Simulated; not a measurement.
# Cd_Ga in GaN (F-43m): charge-transition levels and formation energies

Aim: at which Fermi levels does Cd_Ga in GaN (F-43m) change its charge? The model is a cell of 54 host atoms with 1 Ga taken out and 1 Cd put in.

Method: place-levels on r2SCAN runs: charge-transition levels and formation energies with image-charge correction and potential alignment at the atomic sites; PAW set soft_1.

In doubt: warnings of the run leave room for a lower electronic state (in some of the runs), so energies may not be the lowest and differences between runs may mislead.

## Step 1: The starting structure

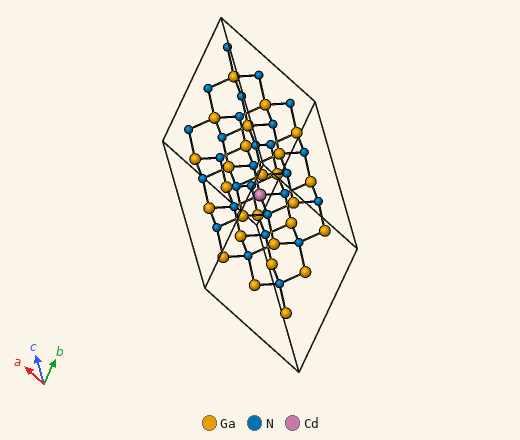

The cell as given, from a free direction (gallium orange, nitrogen blue, cadmium pink).

The cell holds 54 atoms: 26 Ga, 27 N and 1 Cd. Cell: a = 9.542 Å, b = 9.542 Å, c = 9.542 Å, α = 60.0°, β = 60.0°, γ = 60.0°. It derives from GaN (space group F-43m). Nearest the centre at fractional (0.333, 0.667, 0.667): Cd35 at 0.00 Å, N30 at 1.95 Å, N18 at 1.95 Å, N34 at 1.95 Å, N36 at 1.95 Å, Ga33 at 3.18 Å, Ga17 at 3.18 Å, Ga29 at 3.18 Å.

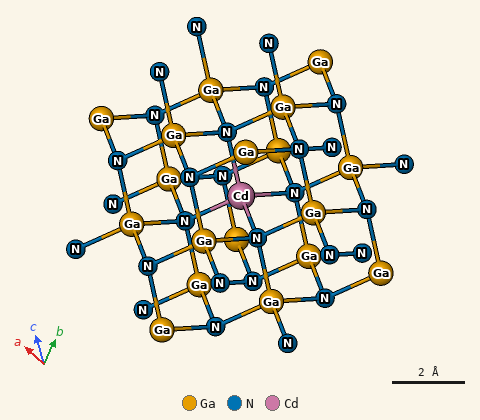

The atoms within 5 Å of the centre.

Coordinates:

```xyz
54
Lattice="0.0000 6.7473 6.7473 6.7473 0.0000 6.7473 6.7473 6.7473 0.0000" Properties=species:S:1:pos:R:3 pbc="T T T"
Ga    0.0000    0.0000    0.0000
N     1.1245    1.1245    1.1245
Ga    2.2491    2.2491    0.0000
N     3.3736    3.3736    1.1245
Ga    4.4982    4.4982    0.0000
N     5.6227    5.6227    1.1245
Ga    2.2491    0.0000    2.2491
N     3.3736    1.1245    3.3736
Ga    4.4982    2.2491    2.2491
N     5.6227    3.3736    3.3736
Ga    6.7473    4.4982    2.2491
N     7.8718    5.6227    3.3736
Ga    4.4982    0.0000    4.4982
N     5.6227    1.1245    5.6227
Ga    6.7473    2.2491    4.4982
N     7.8718    3.3736    5.6227
Ga    8.9964    4.4982    4.4982
N    10.1209    5.6227    5.6227
Ga    0.0000    2.2491    2.2491
N     1.1245    3.3736    3.3736
Ga    2.2491    4.4982    2.2491
N     3.3736    5.6227    3.3736
Ga    4.4982    6.7473    2.2491
N     5.6227    7.8718    3.3736
Ga    2.2491    2.2491    4.4982
N     3.3736    3.3736    5.6227
Ga    4.4982    4.4982    4.4982
N     5.6227    5.6227    5.6227
Ga    6.7473    6.7473    4.4982
N     7.8718    7.8718    5.6227
Ga    4.4982    2.2491    6.7473
N     5.6227    3.3736    7.8718
Ga    6.7473    4.4982    6.7473
N     7.8718    5.6227    7.8718
Cd    8.9964    6.7473    6.7473
N    10.1209    7.8718    7.8718
Ga    0.0000    4.4982    4.4982
N     1.1245    5.6227    5.6227
Ga    2.2491    6.7473    4.4982
N     3.3736    7.8718    5.6227
Ga    4.4982    8.9964    4.4982
N     5.6227   10.1209    5.6227
Ga    2.2491    4.4982    6.7473
N     3.3736    5.6227    7.8718
Ga    4.4982    6.7473    6.7473
N     5.6227    7.8718    7.8718
Ga    6.7473    8.9964    6.7473
N     7.8718   10.1209    7.8718
Ga    4.4982    4.4982    8.9964
N     5.6227    5.6227   10.1209
Ga    6.7473    6.7473    8.9964
N     7.8718    7.8718   10.1209
Ga    8.9964    8.9964    8.9964
N    10.1209   10.1209   10.1209
```

The host's dielectric constants go in as inputs: 6.00 for the electrons alone, 10.56 with the ions, computed on the host (DFPT, PBEsol, on the r2SCAN cell), and a cell off the functional's own equilibrium shifts the ionic part.

The cell's shortest repeat is 9.5 Å.

## Step 2: What was run first

A transition level is the Fermi level at which two charge states cost the same, so each charge needs its own total energy, at its own relaxed structure.

Random displacements of about 0.05 Å break the site symmetry at the start, so that the relaxation can reach a distorted minimum if there is one. Forces are taken on a 2×2×2 shifted mesh. The cell holds 1 electron more than the neutral one, with a uniform background that keeps it neutral on the whole.

The sampling was tested on the host first: at the k-points planned (1x1x1 shifted 0.25 0.25 0.25) its energy lies 0.067 eV an atom from the dense-mesh value, so the final energies take a denser sampling.

One state's input; the others differ in charge, spin, start and seed, and in occupations where the table says so.

qm1.relax/input.yaml

```yaml
crystal:
  lattice:
    - [0.0, 6.74729083, 6.74729083]
    - [6.74729083, 0.0, 6.74729083]
    - [6.74729083, 6.74729083, 0.0]
  atoms:
    - { symbol: Ga, position: [0.0, 0.0, 0.0] }
    - { symbol: "N", position: [0.08333333, 0.08333333, 0.08333333] }
    - { symbol: Ga, position: [0.0, 0.0, 0.33333333] }
    - { symbol: "N", position: [0.08333333, 0.08333333, 0.41666667] }
    - { symbol: Ga, position: [0.0, 0.0, 0.66666667] }
    - { symbol: "N", position: [0.08333333, 0.08333333, 0.75] }
    - { symbol: Ga, position: [0.0, 0.33333333, 0.0] }
    - { symbol: "N", position: [0.08333333, 0.41666667, 0.08333333] }
    - { symbol: Ga, position: [0.0, 0.33333333, 0.33333333] }
    - { symbol: "N", position: [0.08333333, 0.41666667, 0.41666667] }
    - { symbol: Ga, position: [0.0, 0.33333333, 0.66666667] }
    - { symbol: "N", position: [0.08333333, 0.41666667, 0.75] }
    - { symbol: Ga, position: [0.0, 0.66666667, 0.0] }
    - { symbol: "N", position: [0.08333333, 0.75, 0.08333333] }
    - { symbol: Ga, position: [0.0, 0.66666667, 0.33333333] }
    - { symbol: "N", position: [0.08333333, 0.75, 0.41666667] }
    - { symbol: Ga, position: [0.0, 0.66666667, 0.66666667] }
    - { symbol: "N", position: [0.08333333, 0.75, 0.75] }
    - { symbol: Ga, position: [0.33333333, 0.0, 0.0] }
    - { symbol: "N", position: [0.41666667, 0.08333333, 0.08333333] }
    - { symbol: Ga, position: [0.33333333, 0.0, 0.33333333] }
    - { symbol: "N", position: [0.41666667, 0.08333333, 0.41666667] }
    - { symbol: Ga, position: [0.33333333, 0.0, 0.66666667] }
    - { symbol: "N", position: [0.41666667, 0.08333333, 0.75] }
    - { symbol: Ga, position: [0.33333333, 0.33333333, 0.0] }
    - { symbol: "N", position: [0.41666667, 0.41666667, 0.08333333] }
    - { symbol: Ga, position: [0.33333333, 0.33333333, 0.33333333] }
    - { symbol: "N", position: [0.41666667, 0.41666667, 0.41666667] }
    - { symbol: Ga, position: [0.33333333, 0.33333333, 0.66666667] }
    - { symbol: "N", position: [0.41666667, 0.41666667, 0.75] }
    - { symbol: Ga, position: [0.33333333, 0.66666667, 0.0] }
    - { symbol: "N", position: [0.41666667, 0.75, 0.08333333] }
    - { symbol: Ga, position: [0.33333333, 0.66666667, 0.33333333] }
    - { symbol: "N", position: [0.41666667, 0.75, 0.41666667] }
    - { symbol: Cd, position: [0.33333333, 0.66666667, 0.66666667] }
    - { symbol: "N", position: [0.41666667, 0.75, 0.75] }
    - { symbol: Ga, position: [0.66666667, 0.0, 0.0] }
    - { symbol: "N", position: [0.75, 0.08333333, 0.08333333] }
    - { symbol: Ga, position: [0.66666667, 0.0, 0.33333333] }
    - { symbol: "N", position: [0.75, 0.08333333, 0.41666667] }
    - { symbol: Ga, position: [0.66666667, 0.0, 0.66666667] }
    - { symbol: "N", position: [0.75, 0.08333333, 0.75] }
    - { symbol: Ga, position: [0.66666667, 0.33333333, 0.0] }
    - { symbol: "N", position: [0.75, 0.41666667, 0.08333333] }
    - { symbol: Ga, position: [0.66666667, 0.33333333, 0.33333333] }
    - { symbol: "N", position: [0.75, 0.41666667, 0.41666667] }
    - { symbol: Ga, position: [0.66666667, 0.33333333, 0.66666667] }
    - { symbol: "N", position: [0.75, 0.41666667, 0.75] }
    - { symbol: Ga, position: [0.66666667, 0.66666667, 0.0] }
    - { symbol: "N", position: [0.75, 0.75, 0.08333333] }
    - { symbol: Ga, position: [0.66666667, 0.66666667, 0.33333333] }
    - { symbol: "N", position: [0.75, 0.75, 0.41666667] }
    - { symbol: Ga, position: [0.66666667, 0.66666667, 0.66666667] }
    - { symbol: "N", position: [0.75, 0.75, 0.75] }
  host:
    repeats: [3, 3, 3]
    atoms:
      - { symbol: Ga, position: [0.0, 0.0, 0.0] }
      - { symbol: "N", position: [0.25, 0.25, 0.25] }
total_charge: -1
basis:
  ecutwfc: 500
  xc_grid: 2
hamiltonian:
  xc: r2scan
  pseudopotentials: { kind: paw, paw: { folder: soft_1 } }
kpoints:
  mp_grid: { grid: [2, 2, 2], shift: [0.5, 0.5, 0.5] }
scf:
  occupations: { method: fixed }
  max_iter: 80
output:
  forces: true
  charged_corrections:
    epsilon: 6.0
    static_epsilon: 10.56
    defect_position: [0.333333, 0.666667, 0.666667]
relax:
  f_tol: 0.02
  max_steps: 80
  random_displacement: { amplitude: 0.05, seed: 9757 }
checkpoint:
  write: "../qm1.relax.run"
  compress: false
  write_wavefunctions: true
  write_every: 100000
```

Launch:

```bash
$ dft run input.yaml --threads 4 --pin off --max-ram 15073MiB --backend cpu --events-out ev --progress --plain --runs-dir out
```

The run of this state that the levels use, under r2SCAN:

qm1.point/input.yaml

```yaml
crystal:
  checkpoint: "../qm1.relax.run"
  host: checkpoint
total_charge: -1
basis:
  ecutwfc: 500
  xc_grid: 2
hamiltonian:
  xc: r2scan
  pseudopotentials: { kind: paw, paw: { folder: soft_1 } }
kpoints:
  mp_grid: { grid: [2, 2, 2], shift: [0.5, 0.5, 0.5] }
scf:
  occupations: { method: fixed }
  max_iter: 80
output:
  forces: true
  eigenvalues: true
  charged_corrections:
    epsilon: 6.0
    static_epsilon: 10.56
    defect_position: [0.333333, 0.666667, 0.666667]
  eigenstates: { localisation: true }
  populations: true
  band_densities: [{ bands: [v1, v1] }, { bands: [c1, c1] }]
  write_density: true
  write_potential: true
  volumetric_format: npy
checkpoint:
  read: "../qm1.relax.run"
  write: "../qm1.point.run"
  compress: false
  write_wavefunctions: false
  write_every: 100000
```

Relaxations under r2SCAN at a 2×2×2 shifted mesh; times on 4 threads of Arm Neoverse V1, shared host:

| charge | moment (μB) | occupations | outcome | steps | largest displacement against the far atoms (Å) | time |
| --- | --- | --- | --- | --- | --- | --- |
| −1 | 0 | fixed | converged | 5 | 0.20 | 5.8 min |
| 0 | 1 | fixed | converged | 6 | 0.21 | 21 min |
| +1 | 0 | fixed | converged | 6 | 0.22 | 14 min |
| +1 | 2 | fixed | converged | 5 | 0.21 | 14 min |

Single points under r2SCAN at a 2×2×2 shifted mesh; times on 4 threads of Arm Neoverse V1, shared host:

| charge | moment (μB) | occupations | outcome | time |
| --- | --- | --- | --- | --- |
| −1 | 0 | fixed | converged | 64 s |
| 0 | 1 | fixed | converged | 2 min |
| +1 | 0 | fixed | converged | 70 s |
| +1 | 2 | fixed | converged | 2.2 min |

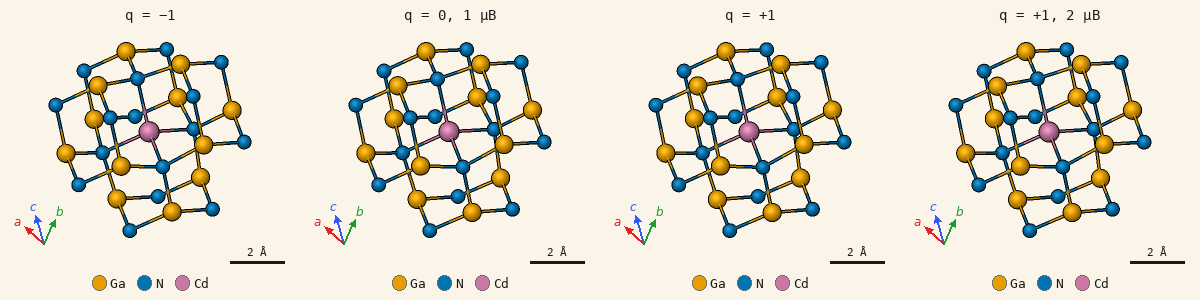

The structures near the centre after relaxation with r2SCAN, by charge.

Distances (Å) from Cd35 to the nearest atoms after relaxation with r2SCAN:

| charge | moment (μB) | 1. | 2. | 3. | 4. | 5. | 6. |
| --- | --- | --- | --- | --- | --- | --- | --- |
| −1 | 0 | N 2.15 | N 2.15 | N 2.15 | N 2.15 | Ga 3.19 | Ga 3.19 |
| 0 | 1 | N 2.13 | N 2.15 | N 2.16 | N 2.16 | Ga 3.19 | Ga 3.19 |
| +1 | 0 | N 2.13 | N 2.16 | N 2.16 | N 2.16 | Ga 3.19 | Ga 3.20 |
| +1 | 2 | N 2.15 | N 2.16 | N 2.16 | N 2.16 | Ga 3.21 | Ga 3.21 |

## Step 3: Placing the levels, r2SCAN

A charged cell interacts with its images and the background, and its potential has another zero than the host's. place-levels removes the first by a point-charge model, screened by the static dielectric constant since the ions have relaxed around the charge, and the second by comparing potentials at atoms far from the defect.

The host is a run of the defect-free crystal in the same cutoffs, grids and k-points, so that basis and sampling errors cancel in part in the differences. The host is run in a cell of 2 atoms on a matching mesh. Its band edges are searched through the zone by a band path, so the gap is smaller than, or equal to, that on the mesh. Chemical potentials are energies per atom of Ga (alpha-Ga (Cmce)) and Cd (hcp), run with the same functional and cutoff.

levels.point.yaml

```yaml
host:
  run: host.point.run
states: [qm1.point.run, q0_M1.point.run, qp1.point.run, qp1_M2.point.run]
geometry_from:
  qm1.point.run: qm1.relax.run
  q0_M1.point.run: q0_M1.relax.run
  qp1.point.run: qp1.relax.run
  qp1_M2.point.run: qp1_M2.relax.run
  host.point.run: host.relax.run
chemical_potentials:
  Ga:
    energy: -3790.270342
    dataset: <sha256 of the dataset>
  Cd:
    energy: -8268.253598
    dataset: "<sha256 of the dataset>"
epsilon: 6.0
static_epsilon: 10.56
vertical:
  - { from: qm1.point.run, to: qm1.point_neutral.run }
  - { from: qp1.point.run, to: qp1.point_neutral.run }
  - { from: qp1_M2.point.run, to: qp1_M2.point_neutral.run }
```

Launch:

```bash
$ dft place-levels levels.point.yaml -- --threads 4 --pin off --max-ram 15073MiB
```

Numbers of over 12 decimals in the logs are rounded to 6 here.

Log:

```text
[... repeated set-up lines and file paths are left out, and long positions are rounded to six places ...]
(+1/0) 0.000 eV above the valence edge (-0.022 eV without the band-filling correction), 2.168 eV under the conduction edge
(0/-1) 0.436 eV above the valence edge, 1.733 eV under the conduction edge
formation energy of charge +1: +4.181 eV with the Fermi level at the valence edge
formation energy of charge 0: +4.181 eV with the Fermi level at the valence edge
formation energy of charge -1: +4.616 eV with the Fermi level at the valence edge
vertical -1 to 0: no energy, since no alignment is typed
  the change from vertical[0].from (qm1.point.run) to vertical[0].to (qm1.point_neutral.run): by its potential at epsilon 6 it stands at 0.408 0.730 0.740, with an rms radius of about 2.8 Å (1.5 1.8 1.6 Å across the planes of the cell's vectors); [...]
vertical +1 to 0: no energy, since no alignment is typed
  the change from vertical[1].from (qp1.point.run) to vertical[1].to (qp1.point_neutral.run): by its potential at epsilon 6 it stands at 0.439 0.773 0.770, with an rms radius of about 3.6 Å (2.1 2.2 1.9 Å across the planes of the cell's vectors); [...]
vertical +1 to 0: no energy, since no alignment is typed
  the change from vertical[2].from (qp1_M2.point.run) to vertical[2].to (qp1_M2.point_neutral.run): by its potential at epsilon 6 it stands at 0.420 0.748 0.753, with an rms radius of about 2.1 Å (1.1 1.4 1.1 Å across the planes of the cell's vectors); [...]
  edges by r2scan, gap 2.168 eV; the host is sampled to repeats of 19.08 Å
  the defect's cells are sampled to repeats of 19.08 Å, like sampling
  charge +1: -117245.3892 eV with its correction of +0.342 eV, at epsilon 10.56, aligned at sites: +0.1107 eV, mean over 19 atomic sites at or beyond 4.77 Å from the defect at [0.3333, 0.6667, 0.6667], with +0.000000 for the charge's moments and without [...]
  charge 0: +0.000 eV for its dipole among its images, +0.000 omitted
  charge -1: -117226.0759 eV with its correction of -0.026 eV, at epsilon 10.56, aligned at sites: +0.2581 eV, mean over 19 atomic sites at or beyond 4.77 Å from the defect at [0.3333, 0.6667, 0.6667], with +0.000000 for the charge's moments and without [...]
  charge +1: states[2] (qp1.point.run) stands 0.157 eV higher, with a moment of 0.00 μB against 2.00
  of states[3] (qp1_M2.point.run): it parts from the run at its places by a charge that spreads by about 1.4 Å along one vector (1.3 Å or more is wide), by its potential at epsilon 6, taken for that of held ions (one typed too small widens it), where the cell [...]
  of states[1] (q0_M1.point.run): its alignment with the host at atomic sites is doubtful: the mean over the far sites moves by +0.0578 eV from their farther parts to their nearer, more than 0.05 eV. [...]
  of states[0] (qm1.point.run): it parts from the run at its places by a charge that spreads by about 1.8 Å along one vector (1.3 Å or more is wide), by its potential at epsilon 6, taken for that of held ions (one typed too small widens it), where the cell [...]
  of states[2] (qp1.point.run): it parts from the run at its places by a charge that spreads by about 2.2 Å along one vector (1.3 Å or more is wide), by its potential at epsilon 6, taken for that of held ions (one typed too small widens it), where the cell [...]
  of vertical[0].from (qm1.point.run): it parts from the run at its places by a charge that spreads by about 1.8 Å along one vector (1.3 Å or more is wide), by its potential at epsilon 6, taken for that of held ions (one typed too small widens it), where the [...]
  of vertical[0].to (qm1.point_neutral.run): band_overlap_at_count; minimisation_begun; stability_check_not_made
  of vertical[1].from (qp1.point.run): band_overlap_at_count; unresolved_pair_at_count; of the run under geometry_from: band_overlap_at_count; of the run under geometry_from: unresolved_pair_at_count; [...]
  of vertical[1].to (qp1.point_neutral.run): band_overlap_at_count; stability_check_not_made
  of vertical[2].from (qp1_M2.point.run): stability_check_not_made; [...]
  of vertical[2].to (qp1_M2.point_neutral.run): it set out from the moments of a save, which an earlier run chose (saved_moments_taken); band_overlap_at_count; stability_check_not_made
```

Wall time 0.46 s (4 threads of Arm Neoverse V1, shared host).

Levels between the charges placed, in eV above the valence top:

|  | gap (eV) | (+1/0) | (0/−1) |
| --- | --- | --- | --- |
| r2SCAN | 2.17 | 0.00 | 0.44 |

Corrections by state:

| charge | moment (μB) | image terms and alignment (eV) | band filling (eV) | ε used | over the lowest of its charge, as the program ranks them, band filling apart (eV) |
| --- | --- | --- | --- | --- | --- |
| +1 | 2.0 | 0.342 | -0.022 | 10.56 | 0.000 |
| 0 | 1.0 | 0.000 | - | - | 0.000 |
| −1 | 0.0 | -0.026 | - | 10.56 | 0.000 |
| +1 | 0.0 | 0.302 | - | 10.56 | 0.157 |

The charged structures listed were also run neutral, and place-levels reads from each pair, by the potential or the spins, how wide the charge is by which they differ; that can be the carrier of either run.

| charge | rms radius (Å) | spread where it is widest against the cell (Å) | wide from (Å) | reading |
| --- | --- | --- | --- | --- |
| +1 | 2.1 | 1.37 | 1.35 | wide |
| −1 | 2.8 | 1.77 | 1.35 | wide |

The neutral runs of these pairs need not share the spin of the lowest neutral state, and very wide values only mean spread over the cell.

From the program's caveats on the states, each cut to its opening words:

- charge +1 (2 μB): it parts from the run at its places by a charge that spreads by about 1.4 Å along one vector (1.3 Å or more is wide), by its potential at epsilon 6, taken for [...]
- charge +1 (2 μB): a band-filling correction moves a carrier to the host's band edge, which changes its energy by -0.022 eV
- charge +1 (2 μB): its alignment with the host at atomic sites is doubtful: the mean over the far sites moves by -0.1127 eV from their farther parts to their nearer, more than [...]
- charge +1 (2 μB), 0 (1 μB): flagged: stability check not made
- charge 0 (1 μB): its alignment with the host at atomic sites is doubtful: the mean over the far sites moves by +0.0578 eV from their farther parts to their nearer, more than [...]
- charge 0 (1 μB), +1: filled levels lie above empty ones at the fixed electron count
- charge −1: it parts from the run at its places by a charge that spreads by about 1.8 Å along one vector (1.3 Å or more is wide), by its potential at epsilon 6, taken for [...]
- charge −1: its alignment with the host at atomic sites is doubtful: the mean over the far sites moves by +0.2251 eV from their farther parts to their nearer, more than [...]
- charge +1: it parts from the run at its places by a charge that spreads by about 2.2 Å along one vector (1.3 Å or more is wide), by its potential at epsilon 6, taken for [...]
- charge +1: flagged: unresolved pair at count

Chemical potentials of the elements' reference phases, run alike. Formation energies (elemental references), with the Fermi level at the valence top and at the conduction bottom (gap 2.17 eV):

| charge | at valence top (eV) | at conduction bottom (eV) | correction included (eV) |
| --- | --- | --- | --- |
| +1 | 4.18 | 6.35 | 0.32 |
| 0 | 4.18 | 4.18 | 0.00 |
| −1 | 4.62 | 2.45 | -0.03 |

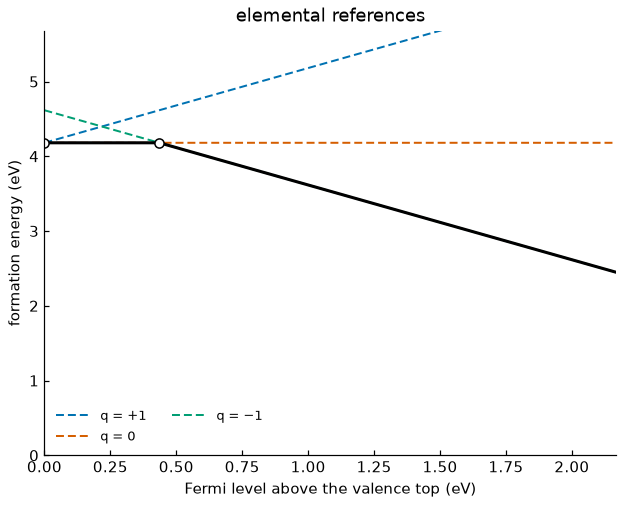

Formation energy against Fermi level; the thick line follows the lowest charge state and circles mark the transition levels.

## Step 4: What came out

```
gap of the host                                                             : 2.17 eV (r2SCAN)
level (plus 1/0)                                                            : 0.00 eV above the valence top (-0.02 eV above the valence top without the band-filling term)
level (0/minus 1)                                                           : 0.44 eV above the valence top
lowest of the charges placed, just above the valence top (0.02 eV)          : 0
lowest of the charges placed, just below the conduction bottom (0.02 eV)    : −1
lowest formation energy at mid-gap of the charges run, elemental references : 3.53 eV
```

What this shows: Of the charges placed (−1, 0 and +1), the lowest changes at 0.44 eV (0/−1) above the valence top, in a gap of 2.17 eV. Charges below −1 were not placed, so these runs say nothing of levels that involve them. States placed: +1 at 2 μB and 0 μB; 0 at 1 μB; −1 at 0 μB. Other spin states or structures, where not listed, weren't placed. The program finds carriers beyond a band edge of the host and adds a band-filling term at charge +1 (-0.02 eV); steps to such a charge show no bound level, and a defect level inside a band would be read the same way. Cd is taken at its element; compounds, which aren't counted here, bound the chemical potentials and would shift these formation energies. The program doubts the alignment of potentials for at least one state, a sign that the cell is small. Keep in mind: r2SCAN makes the gap too small and tends to spread out bound carriers; where a gas molecule sets a chemical potential or the host's formation energy, its binding is uncorrected; spin–orbit coupling, which can matter with heavy atoms, is left out.

[Logs are printed without paths, hosts, clocks, repeated set-up lines and the standing remarks that a program may print on its own settings, such as how far it seeks lower states.]

[Hosts, paths, dates, database ids (printed as entryN), source tags and the programs' standing remarks are cut or masked in the printed files.]

[Where a table of states has a column of steps, it counts the stored structures, which are thinned; the runs took as many ionic steps or more.]

[A defect's name tells the site on which it was built; relaxed atoms can leave that site.]

[For some hosts the program warned that the k-mesh of the response run may be too coarse for force constants and the static dielectric constant; such warnings are not shown here.]
